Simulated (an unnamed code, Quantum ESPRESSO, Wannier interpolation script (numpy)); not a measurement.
# MnSe: topological class of the filled bands

Do the filled bands of MnSe carry a topological index?

Program: the unnamed code. Level of theory: PBE with U = 4 eV on Mn, plane waves, spinors with spin–orbit coupling. Results are calculated unless marked as measured.

The database entry behind the starting cell differs from later determinations by our own check (about 0.4 % short), so it need not match the best structure at ambient conditions.

**1. Set-up**

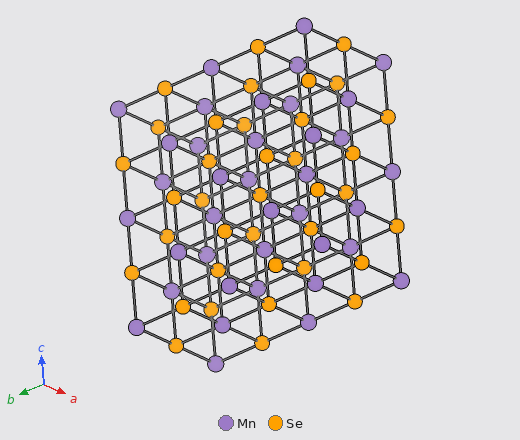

Start, viewed from a free direction; manganese light purple, selenium orange. 1×2×2 cells are drawn. This picture shows the conventional cell, with its axes. Some periodic images of atoms are drawn too.

As a file:

```cif
data_structure
_symmetry_space_group_name_H-M 'P 1'
_symmetry_Int_Tables_number 1
_cell_length_a 3.8467
_cell_length_b 3.8467
_cell_length_c 3.8467
_cell_angle_alpha 60.000
_cell_angle_beta 60.000
_cell_angle_gamma 60.000
_cell_volume 40.25
loop_
_atom_site_label
_atom_site_type_symbol
_atom_site_fract_x
_atom_site_fract_y
_atom_site_fract_z
_atom_site_occupancy
Mn1 Mn 0.00000 0.00000 0.00000 1
Se2 Se 0.50000 0.50000 0.50000 1
```

The cell is taken from the Crystallography Open Database. 

**2. The state with spin–orbit coupling, the unnamed code**

Spin–orbit coupling can change the order of the bands, so the run uses two-component states.

Starting order: parallel moments, majority spin along (0.00, 0.00, 1.00).

The input, input.yaml:

```yaml
crystal:
  lattice:
    - [0.0, 2.72, 2.72]
    - [2.72, 0.0, 2.72]
    - [2.72, 2.72, 0.0]
  atoms:
    - { symbol: Mn, position: [0.0, 0.0, 0.0], spin: 4.5, spin_axis: [0.0, 0.0, 1.0] }
    - { symbol: Se, position: [0.5, 0.5, 0.5] }
kpoints:
  mp_grid: { grid: [7, 7, 7] }
  band_path:
    path:
      - [0.0, 0.0, 0.0]
      - [0.5, 0.0, 0.5]
      - [0.625, 0.25, 0.625]
      - [0.375, 0.375, 0.75]
      - [0.0, 0.0, 0.0]
      - [0.5, 0.5, 0.5]
    npoints: 15
scf:
  occupations: { method: fermi_dirac, width: 0.05 }
  n_extra_bands: 9
  max_iter: 120
hamiltonian:
  xc: pbe
  pseudopotentials: { kind: nc_fr }
  hubbard: { sites: [{ species: Mn, l: d, u_eff: 4.0 }] }
magnetization:
  noncollinear: true
  spin_orbit: true
basis:
  ecutwfc: 1040.0
output:
  write_bands: true
  eigenvalues: true
checkpoint:
  write: ck
```

Run with:

```bash
dft run input.yaml --threads 2 --pin off --max-ram 6144MiB --backend cpu --events-out ev --progress --plain --runs-dir out
```

Numbers of over 12 decimals in the logs are rounded to 6 here.

Log:

```text
Warning: basis.ecutwfc = 1040 eV is below the records' recommended 1306.14654 eV, and the density's cutoff is lower with it unless basis.ecutrho_ratio is high enough to keep the records' density cutoff: compare with a run at a higher cutoff
scf.n_extra_bands = 9 over 31 filled bands (N_el = 31.0): the run solves 40 bands
Engine: dft, aarch64-unknown-linux-gnu
Pseudopotentials: kind: nc_fr
[...]
k-point 1: bands = [... 27 lower, 9.9660, 10.0870, 10.4391, 10.5726, 13.5260, 13.5570, 13.5838, 13.8519, ... 5 higher]
  k-point 2: bands = [... 27 lower, 9.3913, 9.5120, 10.8746, 11.0153, 13.7010, 13.9230, 13.9385, 14.5985, ... 5 higher]
  k-point 39: bands = [... 27 lower, 7.9217, 7.9691, 8.7487, 8.8741, 12.4823, 12.7380, 13.6721, 13.8652, ... 5 higher]
Occupation matrices written to <dir>
[key lines of the parts left out:]
SCF converged after 11 iterations
Magnetization: |M| = 4.9989 μB,  M = (+0.0000, -0.0000, +4.9989) μB
Free energy (F): -6261.847103 eV
Fermi energy:    11.686435 eV
```

Elapsed: 48 s, on 2 threads of Arm Neoverse V2, shared host; peak memory 1.1 GiB.

Numbers from this step:

- Fermi energy: 11.69 eV
- gap, the smaller of mesh and path: 0.193 eV
- magnetization: 4.999 μB

The run ends ferromagnetic, in the typed pattern.

The cutoff lies under the one recommended for these potentials, to save time; total energies need not be converged at it.

**3. Topological invariants**

The run restarts from the converged density, follows the filled states over planes of the zone, and reads parities where the symmetry of the state allows it.

input.yaml, the sections that differ from step 2:

```yaml
kpoints:
  mp_grid: { grid: [7, 7, 7] }
checkpoint:
  read: ck
output:
  topological_invariants: true
# crystal, scf, hamiltonian, magnetization, basis: as in step 2
```

Log:

```text
[...]
Crystal: 2 atoms, lattice volume = 40.247 Å³
Basis set: ecut = 1040 eV, 3119 PW (Γ)
Bands: 40, of which v1, the nominal top of the filled ones, is band 31 counted from 1 (30 counted from 0)
Symmetry: 8 space group operations + 8 with time reversal
[...]
k-points: 40 of 343 (time reversal used)
[...]
the run has no time-reversal symmetry; each plane has a Chern number C
  bands 31 and 32 are separated throughout the zone, as estimated from the states at the SCF's k-points
  smallest direct gap kept (no minimum is searched for): 2.0385 eV, known to 4.1e-4 eV, at k = (0.0000, 0.0000, 0.0000) in reciprocal vectors
  plane       C
  k1 = 0      0
  k1 = 1/2    0
  k2 = 0      0
  k2 = 1/2    0
  k3 = 0      0
  k3 = 1/2    0
[key lines of the parts left out:]
Converged-ψ floor refinement (derivative, response, wavefunction or occupation consumer): ⟨swp⟩=6.0  Hψ=5050  notcnv=0
SCF converged after 3 iterations
Magnetization: |M| = 4.9989 μB,  M = (-0.0000, +0.0000, +4.9989) μB
Free energy (F): -6261.847103 eV
Fermi energy:    11.686410 eV
```

It took 3.9 min on 2 threads; peak memory 1.4 GiB.

Planes of the zone:

```tsv
normal	place	result
b1	centre	Chern number 0
b1	face	Chern number 0
b2	centre	Chern number 0
b2	face	Chern number 0
b3	centre	Chern number 0
b3	face	Chern number 0
```

All planes carry Chern number 0, so the filled bands give no quantised Hall current.

**4. Results**

```
direct gap between filled and empty bands : open
Chern numbers of the planes               : 0, 0, 0, 0, 0, 0
```

**Reading.** All planes carry Chern number 0, so the filled bands give no quantised Hall current. The typed magnetic state was kept; it was not shown to be the lowest, and a real sample may order otherwise.

[Logs and program files are shortened in this print: banners, set-up blocks, solver, clock and traceback lines can be left out without a mark of their own.]

[Logs are printed without paths, hosts, clocks, repeated set-up lines and the standing remarks that a program may print on its own settings, such as how far it seeks lower states.]

[Hosts, paths, dates, database ids (printed as entryN), source tags and the programs' standing remarks are cut or masked in the printed files.]

[Where a cell is said to come from a database of computed structures, the database is the Materials Project.]

[Lattice constants of own cells that a recipe calls measured were typed without a cited source.]

[This study's Quantum ESPRESSO runs used version 7.5.]
